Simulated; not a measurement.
# The substitutional impurity Te_N in AlN (P6_3mc) at charge 0

Wanted: the geometry of Te_N at charge 0 in AlN (P6_3mc), and the states that it brings. We take a cell of 72 host atoms with 1 N taken out and 1 Te put in.

Method: plane-wave PAW DFT, r2SCAN; relaxation and single points of a defect supercell.

### 1. The starting structure

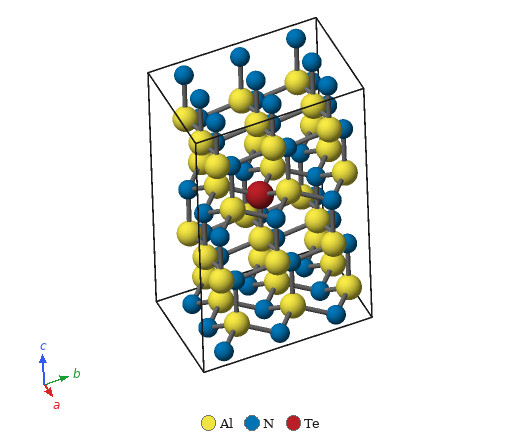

Start, viewed slightly off an axis; aluminium yellow, nitrogen blue, tellurium red. Some periodic images of atoms are drawn too.

The cell holds 72 atoms: 36 Al, 35 N and 1 Te. Cell: a = 9.320 Å, b = 9.320 Å, c = 9.956 Å, α = 90.0°, β = 90.0°, γ = 120.0°. It derives from AlN (space group P6_3mc). Nearest the centre at fractional (0.556, 0.444, 0.440): Te35 at 0.00 Å, Al26 at 1.89 Å, Al58 at 1.89 Å, Al34 at 1.89 Å, Al33 at 1.90 Å, N28 at 3.07 Å, N32 at 3.07 Å, N60 at 3.07 Å.

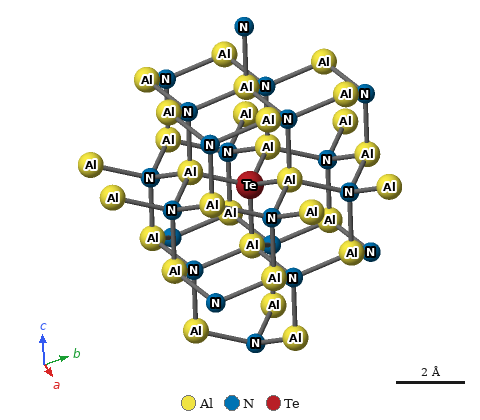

The atoms within 5 Å of the centre.

Coordinates:

```xyz
72
Lattice="9.3196 0.0000 0.0000 -4.6598 8.0710 0.0000 0.0000 0.0000 9.9565" Properties=species:S:1:pos:R:3 pbc="T T T"
Al    1.5533    0.8968    2.4852
Al    0.0000    1.7936    4.9743
N     1.5533    0.8968    4.3848
N     0.0000    1.7936    1.8957
Al    1.5533    0.8968    7.4634
Al    0.0000    1.7936    9.9525
N     1.5533    0.8968    9.3631
N     0.0000    1.7936    6.8739
Al    0.0000    3.5871    2.4852
Al   -1.5533    4.4839    4.9743
N     0.0000    3.5871    4.3848
N    -1.5533    4.4839    1.8957
Al    0.0000    3.5871    7.4634
Al   -1.5533    4.4839    9.9525
N     0.0000    3.5871    9.3631
N    -1.5533    4.4839    6.8739
Al   -1.5533    6.2774    2.4852
Al   -3.1065    7.1742    4.9743
N    -1.5533    6.2774    4.3848
N    -3.1065    7.1742    1.8957
Al   -1.5533    6.2774    7.4634
Al   -3.1065    7.1742    9.9525
N    -1.5533    6.2774    9.3631
N    -3.1065    7.1742    6.8739
Al    4.6598    0.8968    2.4852
Al    3.1065    1.7936    4.9743
N     4.6598    0.8968    4.3848
N     3.1065    1.7936    1.8957
Al    4.6598    0.8968    7.4634
Al    3.1065    1.7936    9.9525
N     4.6598    0.8968    9.3631
N     3.1065    1.7936    6.8739
Al    3.1065    3.5871    2.4852
Al    1.5533    4.4839    4.9743
Te    3.1065    3.5871    4.3848
N     1.5533    4.4839    1.8957
Al    3.1065    3.5871    7.4634
Al    1.5533    4.4839    9.9525
N     3.1065    3.5871    9.3631
N     1.5533    4.4839    6.8739
Al    1.5533    6.2774    2.4852
Al    0.0000    7.1742    4.9743
N     1.5533    6.2774    4.3848
N     0.0000    7.1742    1.8957
Al    1.5533    6.2774    7.4634
Al    0.0000    7.1742    9.9525
N     1.5533    6.2774    9.3631
N     0.0000    7.1742    6.8739
Al    7.7663    0.8968    2.4852
Al    6.2130    1.7936    4.9743
N     7.7663    0.8968    4.3848
N     6.2130    1.7936    1.8957
Al    7.7663    0.8968    7.4634
Al    6.2130    1.7936    9.9525
N     7.7663    0.8968    9.3631
N     6.2130    1.7936    6.8739
Al    6.2130    3.5871    2.4852
Al    4.6598    4.4839    4.9743
N     6.2130    3.5871    4.3848
N     4.6598    4.4839    1.8957
Al    6.2130    3.5871    7.4634
Al    4.6598    4.4839    9.9525
N     6.2130    3.5871    9.3631
N     4.6598    4.4839    6.8739
Al    4.6598    6.2774    2.4852
Al    3.1065    7.1742    4.9743
N     4.6598    6.2774    4.3848
N     3.1065    7.1742    1.8957
Al    4.6598    6.2774    7.4634
Al    3.1065    7.1742    9.9525
N     4.6598    6.2774    9.3631
N     3.1065    7.1742    6.8739
```

The host's dielectric constants go in as inputs: (4.49, 4.49, 4.72) for the electrons alone, (8.15, 8.15, 9.65) with the ions, computed on the host (DFPT, PBEsol, on the r2SCAN cell), and a cell off the functional's own equilibrium shifts the ionic part.

The cell's shortest repeat is 9.3 Å.

The total moment is held at 1 μB.

### 2. Geometry, r2SCAN

Each atom starts 0.05 Å or so off its site in a random direction: a symmetric start keeps its symmetry, and would miss off-centre moves and Jahn–Teller distortions. Forces are taken at one point at (¼, ¼, ¼). The electron count is odd, so at least one spin is unpaired; this run locks the moment at 1 μB.

File q0_M1.relax/input.yaml:

```yaml
crystal:
  lattice:
    - [9.31956554, 9.0e-08, 0.0]
    - [-4.65978284, 8.07098046, 0.0]
    - [0.0, 0.0, 9.95647772]
  atoms:
    - { symbol: Al, position: [0.22222222, 0.11111111, 0.24960167] }
    - { symbol: Al, position: [0.11111111, 0.22222222, 0.49960167] }
    - { symbol: "N", position: [0.22222222, 0.11111111, 0.44039833] }
    - { symbol: "N", position: [0.11111111, 0.22222222, 0.19039833] }
    - { symbol: Al, position: [0.22222222, 0.11111111, 0.74960167] }
    - { symbol: Al, position: [0.11111111, 0.22222222, 0.99960167] }
    - { symbol: "N", position: [0.22222222, 0.11111111, 0.94039833] }
    - { symbol: "N", position: [0.11111111, 0.22222222, 0.69039833] }
    - { symbol: Al, position: [0.22222222, 0.44444444, 0.24960167] }
    - { symbol: Al, position: [0.11111111, 0.55555556, 0.49960167] }
    - { symbol: "N", position: [0.22222222, 0.44444444, 0.44039833] }
    - { symbol: "N", position: [0.11111111, 0.55555556, 0.19039833] }
    - { symbol: Al, position: [0.22222222, 0.44444444, 0.74960167] }
    - { symbol: Al, position: [0.11111111, 0.55555556, 0.99960167] }
    - { symbol: "N", position: [0.22222222, 0.44444444, 0.94039833] }
    - { symbol: "N", position: [0.11111111, 0.55555556, 0.69039833] }
    - { symbol: Al, position: [0.22222222, 0.77777778, 0.24960167] }
    - { symbol: Al, position: [0.11111111, 0.88888889, 0.49960167] }
    - { symbol: "N", position: [0.22222222, 0.77777778, 0.44039833] }
    - { symbol: "N", position: [0.11111111, 0.88888889, 0.19039833] }
    - { symbol: Al, position: [0.22222222, 0.77777778, 0.74960167] }
    - { symbol: Al, position: [0.11111111, 0.88888889, 0.99960167] }
    - { symbol: "N", position: [0.22222222, 0.77777778, 0.94039833] }
    - { symbol: "N", position: [0.11111111, 0.88888889, 0.69039833] }
    - { symbol: Al, position: [0.55555556, 0.11111111, 0.24960167] }
    - { symbol: Al, position: [0.44444444, 0.22222222, 0.49960167] }
    - { symbol: "N", position: [0.55555556, 0.11111111, 0.44039833] }
    - { symbol: "N", position: [0.44444444, 0.22222222, 0.19039833] }
    - { symbol: Al, position: [0.55555556, 0.11111111, 0.74960167] }
    - { symbol: Al, position: [0.44444444, 0.22222222, 0.99960167] }
    - { symbol: "N", position: [0.55555556, 0.11111111, 0.94039833] }
    - { symbol: "N", position: [0.44444444, 0.22222222, 0.69039833] }
    - { symbol: Al, position: [0.55555556, 0.44444444, 0.24960167] }
    - { symbol: Al, position: [0.44444444, 0.55555556, 0.49960167] }
    - { symbol: Te, position: [0.55555556, 0.44444444, 0.44039833] }
    - { symbol: "N", position: [0.44444444, 0.55555556, 0.19039833] }
    - { symbol: Al, position: [0.55555556, 0.44444444, 0.74960167] }
    - { symbol: Al, position: [0.44444444, 0.55555556, 0.99960167] }
    - { symbol: "N", position: [0.55555556, 0.44444444, 0.94039833] }
    - { symbol: "N", position: [0.44444444, 0.55555556, 0.69039833] }
    - { symbol: Al, position: [0.55555556, 0.77777778, 0.24960167] }
    - { symbol: Al, position: [0.44444444, 0.88888889, 0.49960167] }
    - { symbol: "N", position: [0.55555556, 0.77777778, 0.44039833] }
    - { symbol: "N", position: [0.44444444, 0.88888889, 0.19039833] }
    - { symbol: Al, position: [0.55555556, 0.77777778, 0.74960167] }
    - { symbol: Al, position: [0.44444444, 0.88888889, 0.99960167] }
    - { symbol: "N", position: [0.55555556, 0.77777778, 0.94039833] }
    - { symbol: "N", position: [0.44444444, 0.88888889, 0.69039833] }
    - { symbol: Al, position: [0.88888889, 0.11111111, 0.24960167] }
    - { symbol: Al, position: [0.77777778, 0.22222222, 0.49960167] }
    - { symbol: "N", position: [0.88888889, 0.11111111, 0.44039833] }
    - { symbol: "N", position: [0.77777778, 0.22222222, 0.19039833] }
    - { symbol: Al, position: [0.88888889, 0.11111111, 0.74960167] }
    - { symbol: Al, position: [0.77777778, 0.22222222, 0.99960167] }
    - { symbol: "N", position: [0.88888889, 0.11111111, 0.94039833] }
    - { symbol: "N", position: [0.77777778, 0.22222222, 0.69039833] }
    - { symbol: Al, position: [0.88888889, 0.44444444, 0.24960167] }
    - { symbol: Al, position: [0.77777778, 0.55555556, 0.49960167] }
    - { symbol: "N", position: [0.88888889, 0.44444444, 0.44039833] }
    - { symbol: "N", position: [0.77777778, 0.55555556, 0.19039833] }
    - { symbol: Al, position: [0.88888889, 0.44444444, 0.74960167] }
    - { symbol: Al, position: [0.77777778, 0.55555556, 0.99960167] }
    - { symbol: "N", position: [0.88888889, 0.44444444, 0.94039833] }
    - { symbol: "N", position: [0.77777778, 0.55555556, 0.69039833] }
    - { symbol: Al, position: [0.88888889, 0.77777778, 0.24960167] }
    - { symbol: Al, position: [0.77777778, 0.88888889, 0.49960167] }
    - { symbol: "N", position: [0.88888889, 0.77777778, 0.44039833] }
    - { symbol: "N", position: [0.77777778, 0.88888889, 0.19039833] }
    - { symbol: Al, position: [0.88888889, 0.77777778, 0.74960167] }
    - { symbol: Al, position: [0.77777778, 0.88888889, 0.99960167] }
    - { symbol: "N", position: [0.88888889, 0.77777778, 0.94039833] }
    - { symbol: "N", position: [0.77777778, 0.88888889, 0.69039833] }
  host:
    repeats: [3, 3, 2]
    atoms:
      - { symbol: Al, position: [0.66666667, 0.33333333, 0.49920333] }
      - { symbol: Al, position: [0.33333333, 0.66666667, 0.99920333] }
      - { symbol: "N", position: [0.66666667, 0.33333333, 0.88079667] }
      - { symbol: "N", position: [0.33333333, 0.66666667, 0.38079667] }
basis:
  ecutwfc: 500
  xc_grid: 2
hamiltonian:
  xc: r2scan
  pseudopotentials: { kind: paw, paw: { folder: soft_1 } }
kpoints:
  mp_grid: { grid: [1, 1, 1], shift: [0.25, 0.25, 0.25] }
magnetization:
  spin_polarized: true
  initial_magnetization: 1
  spin_locking: { lock_magnetization: hard }
scf:
  occupations: { method: fixed }
  max_iter: 60
output:
  forces: true
  charged_corrections:
    epsilon: [4.49, 4.49, 4.72]
    static_epsilon: [8.15, 8.15, 9.65]
    defect_position: [0.555556, 0.444444, 0.440398]
relax:
  f_tol: 0.02
  max_steps: 80
  random_displacement: { amplitude: 0.05, seed: 6955 }
checkpoint:
  write: "../q0_M1.relax.run"
  compress: false
  write_wavefunctions: true
  write_every: 100000
```

Started as:

```bash
dft run input.yaml --threads 4 --pin off --max-ram 7536MiB --backend cpu --events-out ev --progress --plain --runs-dir out
```

Numbers of over 12 decimals in the logs are rounded to 6 here.

Output:

```text
[... repeated set-up lines and file paths are left out, and long positions are rounded to six places ...]
Warning: This run holds its total moment fixed (magnetization.spin_locking.lock_magnetization: hard) and mixes its density by anderson or broyden (scf.mixing.algorithm, typed or taken by auto). [...]
Engine: dft, aarch64-unknown-linux-gnu
Pseudopotentials: kind: paw
Pseudopotential: Al, paw, valence charge 3, recommended cutoff 500 eV (meta_gga), soft_1/Al.paw
Pseudopotential: N, paw, valence charge 5, recommended cutoff 500 eV (meta_gga), soft_1/N.paw
Pseudopotential: Te, paw, valence charge 16, recommended cutoff 500 eV (meta_gga), soft_1/Te.paw
Functional definition: r2SCAN
  parameter k0 = 0.174
  parameter k1 = 0.065
  parameter a1 = 4.9479
  exchange = r2scan_x(k0 = k0, k1 = k1, a1 = a1)
  correlation = r2scan_c
Crystal: 72 atoms, lattice volume = 748.907 Å³
Basis set: ecut = 500 eV, 18913 PW (Γ), exchange–correlation on 144×144×150 points (8 copies of the dense FFT grid, shifted against one another)
Bands: 222, of which v1, the nominal top of the filled ones, is band 150 counted from 1 (149 counted from 0)
Symmetry: 1 space group operations
k-points: 1
Non-local potential: Al, projectors of the file, l = 0: 2, l = 1: 2, l = 2: 1
Non-local potential: N, projectors of the file, l = 0: 2, l = 1: 2, l = 2: 1
Non-local potential: Te, projectors of the file, l = 0: 2, l = 1: 2, l = 2: 2, l = 3: 1
PAW form: soft (Blöchl's): semilocal exchange-correlation on the pseudo side does not see the compensation charge
PAW frozen core: Al, regenerated for the run's functional (the file was generated under x = pbe(κ = 0.804, μ = 0.219515), c = pbe(β = 0.066725))
PAW frozen core: N, regenerated for the run's functional (the file was generated under x = pbe(κ = 0.804, μ = 0.219515), c = pbe(β = 0.066725))
PAW frozen core: Te, regenerated for the run's functional (the file was generated under x = pbe(κ = 0.804, μ = 0.219515), c = pbe(β = 0.066725))
PAW one-centre angular grid: Al, 302 points (default); XC on 160 Gauss nodes
PAW one-centre angular grid: N, 302 points (default); XC on 160 Gauss nodes
PAW one-centre angular grid: Te, 590 points (default); XC on 160 Gauss nodes
Initial density: superposition of atomic densities (chi_scale 0.1, normalization cell, long waves kept (reshape's long-wave potential 0.37 eV rms))
Starting moments: Σ|m| = 1 μB on 72 of 72 sites
Initial wavefunctions: pseudopotential atomic-orbital guess
Functional: x = r2scan, c = r2scan; τ floored in thin density (d = 2e-4 eV/Å³)
SCF iter   1: F=—  HF=-40042.031905 eV  |F-HF|=—  |Δ(HF+E_count)|=         —  Δρ=6.63e-2 (↑6.55e-2 ↓6.63e-2)  dr2=1.60e2  dr2_τ=4.70e0  dr2_m=3.45e-2  M=1.000 μB ∫|m|=1.005 μB  β_m=1.20  ethr=3.10e-3  ⟨swp⟩=6.0  Hψ=1524  notcnv=0  defer=136
preconditioner: auto → Resta (q_TF=auto, 2.341 Å⁻¹)  ε∞=3.3  [insulator: Δε(μ)=0.037 eV  Ē_g=15.219 eV  n_scr=162 (ndim 8)  ℏωp=23.1 eV  f_vac=0.000  ε∞_Penn≈3.3]
spin=Collinear: Resta preconditioning applied to the charge; magnetization (m = ρ↑ − ρ↓) channel mixes plain (no charge-response kernel on spin).
SCF iter   2: F=—  HF=-40011.179572 eV  |F-HF|=—  |Δ(HF+E_count)|=    3.09e1  Δρ=3.44e-2 (↑3.44e-2 ↓3.43e-2)  dr2=4.41e1  dr2_τ=3.65e-1  dr2_m=6.00e-3  M=1.000 μB ∫|m|=1.085 μB  β_m=1.20  ethr=3.10e-3  ⟨swp⟩=3.0  Hψ=766  notcnv=0  defer=139  κ⁻¹=1.0e0(r=1)
SCF iter   3: F=—  HF=-40006.934298 eV  |F-HF|=—  |Δ(HF+E_count)|=    4.25e0  Δρ=1.75e-2 (↑1.75e-2 ↓1.75e-2)  dr2=6.17e0  dr2_τ=5.89e-2  dr2_m=2.49e-3  M=1.000 μB ∫|m|=1.192 μB  β_m=1.20  ethr=3.10e-3  ⟨swp⟩=3.5  Hψ=697  notcnv=0  defer=140  κ⁻¹=6.3e-2(r=2)
SCF iter   4: F=—  HF=-40007.478082 eV  |F-HF|=—  |Δ(HF+E_count)|=   5.44e-1  Δρ=1.14e-2 (↑1.14e-2 ↓1.14e-2)  dr2=2.04e0  dr2_τ=2.85e-2  dr2_m=1.12e-3  M=1.000 μB ∫|m|=1.155 μB  β_m=1.20  ethr=2.06e-3  ⟨swp⟩=3.0  Hψ=398  notcnv=0  defer=141  κ⁻¹=7.5e-3(r=3)
[...]
relax step  10: F+E_penalty+E_count = -40026.58113990 eV  Δ(F+E_penalty+E_count) = -3.552e-2 eV  max|allowed force component| = 6.131e-2 eV/Å  Δτ_max = 0.0252 Å  (10 SCF iters, accepted)
relax step  11: F+E_penalty+E_count = -40026.58284433 eV  Δ(F+E_penalty+E_count) = -1.704e-3 eV  max|allowed force component| = 1.840e-2 eV/Å  Δτ_max = 0.0052 Å  (8 SCF iters, accepted)
NSCF: frozen V_eff on 1 k-points
[...]
SCF 12 converged in 2 iterations: F = -40026.582844 eV  dr2 = 7.93e-9
NSCF: frozen V_eff on 1 k-points
[...]
SCF converged after 2 iterations
Stability not checked: this state was not tested for a lower state beside it, because the mixer in use, unlike msr1, does not test its closes by its own steps (another_mixer; see scf.mixing.algorithm and scf.lower_state_search)
Magnetization: 1.0000 μB (150.0000 up, 149.0000 down)
Absolute magnetization: 1.1106 μB (∫|ρ↑−ρ↓|, with the PAW one-centre terms)
Spin contamination: 0.0035 ħ² per cell (⟨S²⟩ above its minimum at these occupations)
Per-site moments (μB) at R_I (Å): [(0.00113932, 0.772202), (0.00165658, 0.763336), (0.051730, 0.763336), [... 69 left out ...]
Free energy (F): -40026.582844 eV
Harris-Foulkes:  -40026.582844 eV  (|F-HF|=5.75e-9)
Internal energy: -40026.582844 eV  (E = F + TS)
E sigma→0 (E₀):  -40026.582844 eV
Fermi energy:    11.074493 (↑ 11.074493, ↓ 7.981796) eV
--- Per-component energies (eV) ---
  E_band       = 258.753625
  E_kinetic    = 5760.664589
  E_local      = -9048.490606  (includes V_loc(G=0)·N_el)
  E_nonlocal   = 1613.950585
  E_hartree    = 3639.091720
  E_xc         = -3533.497657
  E_vxc        = -4286.210014  (∫ρ·V_xc dr)
  E_paw        = -26354.870485  (= ΣΔE_a)
  E_vpaw       = -1287.786977  (= ΣTr[D̂ρ^β])
  E_aug_tail   = 0.000257  (compensation charges beyond the density's cutoff)
  E_vtau       = 228.442108  (kinetic-family band-sum trace: ∫τ·v_τ [+ j·A + Jᵃ·Aᵃ] dr)
  E_ewald      = -12100.517461
  E_core_change = -2.913786  (= ΣΔE_core)
  E_smearing   = -0.000000  (= −TS)
  E_closure    = 0.000000  (closes the sum)
  Σ components = -40026.582844   (vs F -40026.582844, Δ=0.00e0)
--- Forces (eV/Å), atoms counted from 1 ---
  atom   1  Al     0.00384980     0.00604719     0.00198244
  atom   2  Al     0.00419152     0.00395003    -0.00540891
  [... 23 atoms left out ...]
  atom  26  Al     0.00947442     0.01430412    -0.01286217
  [... 1 atom left out ...]
  atom  28  N      0.00024887     0.00410105     0.01551606
  [... 3 atoms left out ...]
  atom  32  N     -0.00272623    -0.01235363    -0.00906484
  atom  33  Al    -0.00210938    -0.00554979    -0.00266100
  atom  34  Al    -0.00600283     0.00246554    -0.00227414
  atom  35  Te    -0.01077536    -0.01069316    -0.01840544
  [... 4 atoms left out ...]
  atom  40  N      0.00205070    -0.00202725     0.00691605
  [... 17 atoms left out ...]
  atom  58  Al    -0.00465390    -0.00958373    -0.00514480
  [... 1 atom left out ...]
  atom  60  N     -0.00235719    -0.00184419    -0.00001384
  [... 3 atoms left out ...]
  atom  64  N      0.00393069     0.00362820     0.00812674
  [... 8 atoms left out ...]
  max |Σ_I F_I| component: 3.52e-3 eV/Å
--- Band table (eV) ---
  k-point 0 ↑: bands = ["-27.6567", "-27.6432", "-27.6360", "-27.6118", [... 214 left out ...] "18.2778", "18.3430", "18.4663", "18.6293"]
  k-point 0 ↓: bands = ["-27.6568", "-27.6432", "-27.6360", "-27.6120", [... 214 left out ...] "18.3003", "18.3638", "18.4924", "18.6474"]
--- Relaxed structure (11 steps of the walk, 10 accepted, 0 SCFs on fresh bases) ---
  F+E_penalty+E_count = -40026.58284433 eV   max|allowed force component| = 1.840e-2 eV/Å
  atoms:
    - { symbol: Al, position: [0.222396, 0.111349, 0.246678] }
    - { symbol: Al, position: [0.110458, 0.221900, 0.498727] }
    [... 23 atoms left out ...]
    - { symbol: Al, position: [0.410092, 0.154018, 0.522386] }
    [... 1 atom left out ...]
    - { symbol: N, position: [0.439821, 0.212787, 0.175292] }
    [... 3 atoms left out ...]
    - { symbol: N, position: [0.442746, 0.218922, 0.707430] }
    - { symbol: Al, position: [0.555249, 0.443964, 0.184269] }
    - { symbol: Al, position: [0.422220, 0.580990, 0.517415] }
    - { symbol: Te, position: [0.550211, 0.434114, 0.431481] }
    [... 4 atoms left out ...]
    - { symbol: N, position: [0.441480, 0.558623, 0.702175] }
    [... 17 atoms left out ...]
    - { symbol: Al, position: [0.825548, 0.581783, 0.517399] }
    [... 1 atom left out ...]
    - { symbol: N, position: [0.786957, 0.560238, 0.178884] }
    [... 3 atoms left out ...]
    - { symbol: N, position: [0.784074, 0.558889, 0.702236] }
    [... 8 atoms left out ...]
```

Elapsed: 7.7 min, on 4 threads of Arm Neoverse V1, shared host; peak memory 2.7 GiB.

Step by step:

```
step  energy less that of the first step (eV)  largest force component (eV/Å)
   1                                   0.0000                         20.7419
   2                                 -11.7357                          8.4754
   3                                 -14.6008                          6.0093
   4                                 -17.4055                          3.4536
   5                                 -18.3444                          1.1689
   6                                 -18.6280                          0.5340
   7                                 -18.8606                          0.5974
   8                                 -18.9165                          0.4803
   9                                 -18.7951                          0.9527
  10                                 -18.9520                          0.0613
  11                                 -18.9537                          0.0184
```

Relaxation step 9 was tried and not accepted.

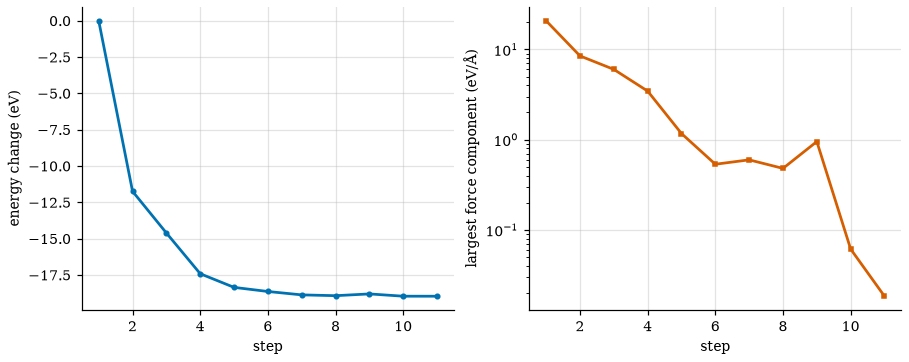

Energy and largest force along the relaxation.

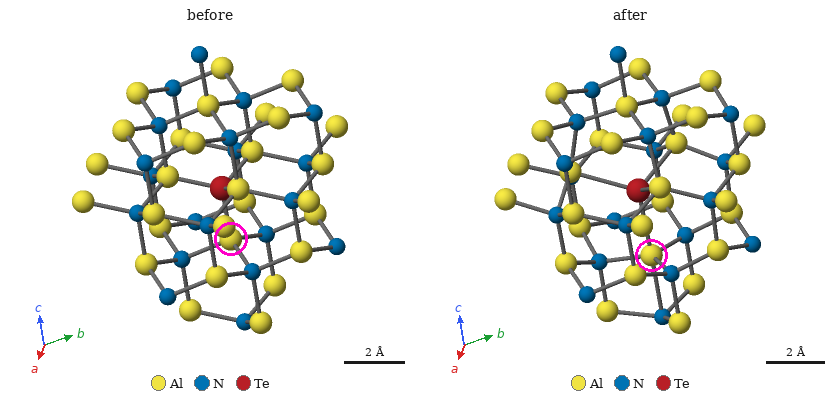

Before and after: the atoms that start within 5 Å of the centre. Al33, which moves most, is ringed if it is among them.

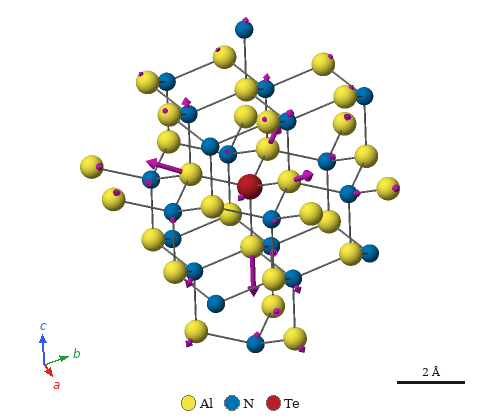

Displacements in the relaxation from the typed sites near the centre, exaggerated, the mean shift taken out; the longest in the cell stands for 0.65 Å.

The atoms that moved most (Å, from the sites as typed, ahead of the random displacement, the mean shift of all atoms taken out):

```
atom      dx      dy      dz  length
Al33   0.001  -0.001  -0.651   0.651
Al26   0.000  -0.547   0.226   0.592
Al58   0.325   0.215   0.176   0.428
Al34  -0.324   0.208   0.176   0.423
 N32   0.002  -0.024   0.169   0.170
 N28   0.003  -0.073  -0.151   0.168
Al30  -0.001  -0.079  -0.118   0.142
 N60   0.066   0.041  -0.116   0.139
```

The largest force component ends at 0.0184 eV/Å, within the tolerance of 0.02 eV/Å. The energy fell by 18.95 eV, counted from the randomly displaced start.

Neighbours of Te35 at the end:

```
atom  distance (Å)
Al34         2.379
Al58         2.383
Al26         2.435
Al33         2.463
  N3         3.093
 N27         3.094
 N28         3.114
 N36         3.155
 N59         3.156
 N60         3.159
 N11         3.163
Al37         3.182
```

(Part 1 of 2 ends here.)

[Logs are printed without paths, hosts, clocks, repeated set-up lines and the standing remarks that a program may print on its own settings, such as how far it seeks lower states.]

[Hosts, paths, dates, database ids (printed as entryN), source tags and the programs' standing remarks are cut or masked in the printed files.]

[A defect's name tells the site on which it was built; relaxed atoms can leave that site.]

[For some hosts the program warned that the k-mesh of the response run may be too coarse for force constants and the static dielectric constant; such warnings are not shown here.]
